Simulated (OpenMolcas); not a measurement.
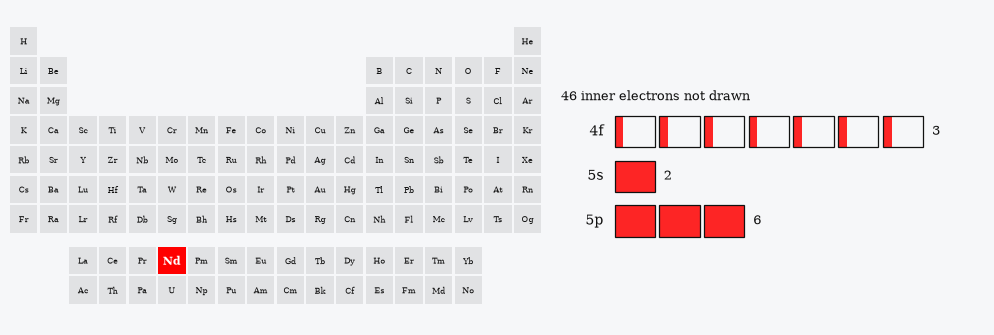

Fig. 1: Left, the place of neodymium in the periodic table; right, the outer shells of the leading configuration of the lowest level: a box for each of the 2l + 1 orbitals, shaded by the share of the shell that is filled, with the electron count at the right.

**Multiconfigurational calculation for Nd³⁺ (part 1 of 2)**

Nd³⁺, among 6 point charges of −0.5 e at 2.55 Å, tetragonal octahedron (D4h), axial distortion 1.03, whose field is part of the energies. Computed at this level: state-averaged CASSCF, active space 3 electrons in the shell 4f, basis ANO-RCC-VDZP, DKH2 scalar Hamiltonian, spin-orbit coupling by RASSI with atomic mean-field integrals (OpenMolcas).

## Output (extracts)
```
--- SEWARD ---
Basis set label: ND.ANO-RCC...7S6P4D2F1G.

      Electronic valence basis set:
      ------------------
      Associated Effective Charge  60.000000 au
      Associated Actual Charge     60.000000 au
      Nuclear Model: Point charge

      Shell  nPrim  nBasis  Cartesian Spherical Contaminant
         s      25       7        X
         p      22       6        X
         d      15       4                 X
         f      11       2                 X
         g       4       1                 X
                  Relativistic Douglas-Kroll-Hess integrals:
                    - DKH order of Hamiltonian: 2
                    - DKH order of Properties : 0
                  Atomic mean-field integrals
--- RASSCF ---
Wave function specifications:
      -----------------------------

      Number of closed shell electrons          54
      Number of electrons in active shells       3
      Max number of holes in RAS1 space          0
      Max nr of electrons in RAS3 space          0
      Number of inactive orbitals               27
      Number of active orbitals                  7
      Number of secondary orbitals              34
      Spin quantum number                      1.5
      State symmetry                             2
Orbital specifications:
      -----------------------

      Symmetry species                           1   2
                                                ag  au
      Frozen orbitals                            0   0
      Inactive orbitals                         15  12
      Active orbitals                            0   7
      RAS1 orbitals                              0   0
      RAS2 orbitals                              0   7
      RAS3 orbitals                              0   0
      Secondary orbitals                        21  13
      Deleted orbitals                           0   0
      Number of basis functions                 36  32
      Number of CSFs                            35
      Number of root(s) required                35
      Iter CI   SX   CI       RASSCF       Energy    max ROT     max BLB   max BLB  Level Ln srch  Step   QN
          iter iter root      energy       change     param      element    value   shift minimum  type update
 Nr of preliminary CI iterations:   1
      Total energies have been shifted. Add                -9000.00 au
        1   1    7    0  -616.42875059    0.00E+00  -9.12E-02   10  23 2 -2.01E-01*  0.11   0.00    SX    NO
        2   1    7    0  -616.50529475   -7.65E-02*  4.94E-02   10  23 1  7.58E-02*  0.39   0.00    SX    NO
        3   1    6    0  -616.51652830   -1.12E-02*  1.54E-02   12  25 1 -2.63E-02*  0.28   0.00    SX    NO
        4   1    6    0  -616.51785235   -1.32E-03*  7.13E-03   10  23 1  1.06E-02*  0.33   0.00    SX    NO
        5   1    6    0  -616.51807124   -2.19E-04* -1.83E-03   12  25 1 -4.22E-03*  0.31   0.72    QN   YES
        6   1    5    0  -616.51811068   -3.94E-05* -1.15E-04   10  20 2  2.98E-04*  0.31   1.01    QN   YES
        7   1    4    0  -616.51811081   -1.27E-07* -7.11E-05   10  20 2  7.80E-05   0.31   1.21    QN   YES
        8   1    4    0  -616.51811082   -1.28E-08*  2.88E-05   10  20 2 -1.57E-05   0.31   0.80    QN   YES
        9   1    3    0  -616.51811082   -1.56E-09  -1.95E-06   12  16 2  4.52E-06   0.31   1.03    QN   YES
      Convergence after  9 iterations
       10   1    3    0  -616.51811082   -6.00E-11  -1.95E-06   12  16 2  2.06E-06   0.31   1.03    QN   YES
      Natural orbitals and occupation numbers for root  1
      sym 2:   0.237392   0.788983   0.211019   0.788983   0.176233   0.586375   0.211016
      Natural orbitals and occupation numbers for root  2
      sym 2:   0.394663   0.605226   0.457479   0.593140   0.018078   0.525129   0.406284
      Natural orbitals and occupation numbers for root  3
      sym 2:   0.593140   0.406284   0.018078   0.605226   0.394663   0.525129   0.457479
::    RASSCF root number  1 Total energy:  -9616.58492758
::    RASSCF root number  2 Total energy:  -9616.58492623
::    RASSCF root number  3 Total energy:  -9616.58492623
::    RASSCF root number  4 Total energy:  -9616.58492594
::    RASSCF root number  5 Total energy:  -9616.58482484
::    RASSCF root number  6 Total energy:  -9616.58482375
::    RASSCF root number  7 Total energy:  -9616.58467985
::    RASSCF root number  8 Total energy:  -9616.58466257
::    RASSCF root number  9 Total energy:  -9616.58466257
::    RASSCF root number 10 Total energy:  -9616.58463672
::    RASSCF root number 11 Total energy:  -9616.58463203
::    RASSCF root number 12 Total energy:  -9616.58463203
::    RASSCF root number 13 Total energy:  -9616.58460413
::    RASSCF root number 14 Total energy:  -9616.51829069
::    RASSCF root number 15 Total energy:  -9616.51829069
::    RASSCF root number 16 Total energy:  -9616.51815399
::    RASSCF root number 17 Total energy:  -9616.51811392
::    RASSCF root number 18 Total energy:  -9616.51807144
::    RASSCF root number 19 Total energy:  -9616.51804052
::    RASSCF root number 20 Total energy:  -9616.51804052
::    RASSCF root number 21 Total energy:  -9616.51789977
::    RASSCF root number 22 Total energy:  -9616.48037713
::    RASSCF root number 23 Total energy:  -9616.48037713
::    RASSCF root number 24 Total energy:  -9616.48036760
::    RASSCF root number 25 Total energy:  -9616.48002305
::    RASSCF root number 26 Total energy:  -9616.47998067
::    RASSCF root number 27 Total energy:  -9616.47984897
::    RASSCF root number 28 Total energy:  -9616.47982508
::    RASSCF root number 29 Total energy:  -9616.47982508
::    RASSCF root number 30 Total energy:  -9616.47959650
--- RASSCF ---
Wave function specifications:
      -----------------------------

      Number of closed shell electrons          54
      Number of electrons in active shells       3
      Max number of holes in RAS1 space          0
      Max nr of electrons in RAS3 space          0
      Number of inactive orbitals               27
      Number of active orbitals                  7
      Number of secondary orbitals              34
      Spin quantum number                      0.5
      State symmetry                             2
Orbital specifications:
      -----------------------

      Symmetry species                           1   2
                                                ag  au
      Frozen orbitals                            0   0
      Inactive orbitals                         15  12
      Active orbitals                            0   7
      RAS1 orbitals                              0   0
      RAS2 orbitals                              0   7
      RAS3 orbitals                              0   0
      Secondary orbitals                        21  13
      Deleted orbitals                           0   0
      Number of basis functions                 36  32
      Number of CSFs                           112
      Number of root(s) required               112
      Iter CI   SX   CI       RASSCF       Energy    max ROT     max BLB   max BLB  Level Ln srch  Step   QN
          iter iter root      energy       change     param      element    value   shift minimum  type update
 Nr of preliminary CI iterations:   1
        1   1    0    0 -9616.41730812    0.00E+00   0.00E+00   16  29 2 -6.51E-03*  0.00   0.00    SX    NO
      Natural orbitals and occupation numbers for root  1
      sym 2:   0.468487   0.392546   0.436021   0.440928   0.436125   0.399557   0.426336
      Natural orbitals and occupation numbers for root  2
      sym 2:   0.392546   0.468487   0.399557   0.440928   0.436021   0.436125   0.426336
      Natural orbitals and occupation numbers for root  3
      sym 2:   0.469027   0.436760   0.397315   0.433655   0.397315   0.429168   0.436760
::    RASSCF root number  1 Total energy:  -9616.51922805
::    RASSCF root number  2 Total energy:  -9616.51922805
::    RASSCF root number  3 Total energy:  -9616.51922248
::    RASSCF root number  4 Total energy:  -9616.51918065
::    RASSCF root number  5 Total energy:  -9616.51918065
::    RASSCF root number  6 Total energy:  -9616.51918031
::    RASSCF root number  7 Total energy:  -9616.51905516
::    RASSCF root number  8 Total energy:  -9616.51904396
::    RASSCF root number  9 Total energy:  -9616.51902991
::    RASSCF root number 10 Total energy:  -9616.51902590
::    RASSCF root number 11 Total energy:  -9616.51902590
::    RASSCF root number 12 Total energy:  -9616.49748406
::    RASSCF root number 13 Total energy:  -9616.49748288
::    RASSCF root number 14 Total energy:  -9616.49740708
::    RASSCF root number 15 Total energy:  -9616.49740708
::    RASSCF root number 16 Total energy:  -9616.49738424
::    RASSCF root number 17 Total energy:  -9616.49736246
::    RASSCF root number 18 Total energy:  -9616.49735922
::    RASSCF root number 19 Total energy:  -9616.49735922
::    RASSCF root number 20 Total energy:  -9616.49735833
::    RASSCF root number 21 Total energy:  -9616.48606743
::    RASSCF root number 22 Total energy:  -9616.48604673
::    RASSCF root number 23 Total energy:  -9616.48604673
::    RASSCF root number 24 Total energy:  -9616.48601974
::    RASSCF root number 25 Total energy:  -9616.48579330
::    RASSCF root number 26 Total energy:  -9616.48578453
::    RASSCF root number 27 Total energy:  -9616.48578453
::    RASSCF root number 28 Total energy:  -9616.48569804
::    RASSCF root number 29 Total energy:  -9616.48569804
::    RASSCF root number 30 Total energy:  -9616.48564047
```

(Continued in part 2.) Outcome of the run: converged.

The OpenMolcas run behind this needed 27 s on one thread (processor not recorded).
